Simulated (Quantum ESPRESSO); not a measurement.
# Magnetism of VAu₄ against volume

VAu₄ (space group I4/m, No. 87), a = 6.491 Å and c = 4.030 Å. Three magnetic states were followed over a range of volumes, calculated in Quantum ESPRESSO with the PBE functional (a plane-wave cutoff of 544 eV and 8 × 8 × 8 k-points); the cell was scaled and nothing relaxed.

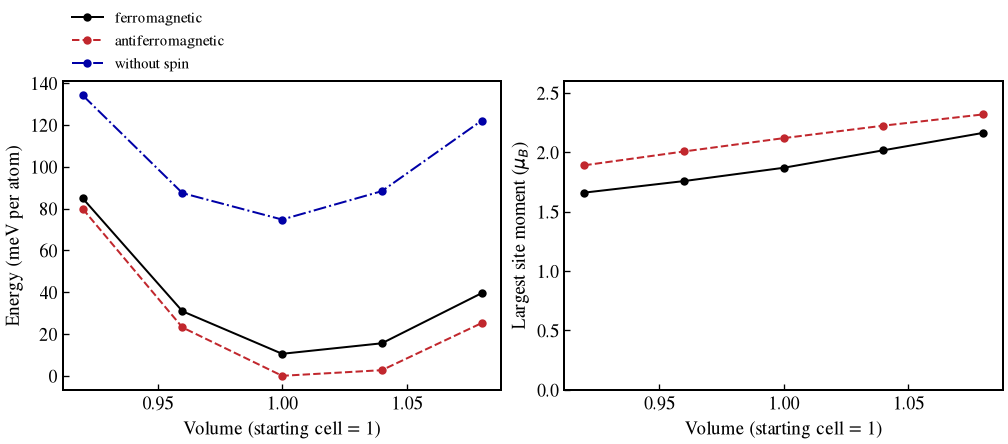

In the antiferromagnetic state all 4 magnetic neighbours at 6.49 Å are antiparallel. Of the states tried, the antiferromagnetic one is lowest at every volume. In the antiferromagnetic state the largest moment grows from 1.89 to 2.32 μB as the cell expands from 0.92 to 1.08. The magnetic state wants more room: its energy is lowest near 1.02, that without spin near 1.00. This is the magnetovolume effect. Real samples order ferromagnetically below about 57 K (arXiv:2210.14069), which this calculation doesn't give. The cell is a computed one from the Materials Project, not a measured one.

Wall times in the study that this comes from, which may hold more runs than are used here (Quantum ESPRESSO's pw.x, SCF, VAu4, cutoff 544.2 eV), all on 4 MPI ranks of Arm Neoverse V1, shared host:

| level | atoms | k-mesh | runs | wall time |
| --- | --- | --- | --- | --- |
| PBE, spin-polarised | 5 | 8×8×8 | 5 | 2.2 to 2.6 min each |
| PBE, spin-polarised | 10 | 8×8×4 | 5 | 12 to 14 min each |
| PBE | 5 | 8×8×8 | 5 | 60 to 78 s each |

[This study's Quantum ESPRESSO runs used version 7.5.]
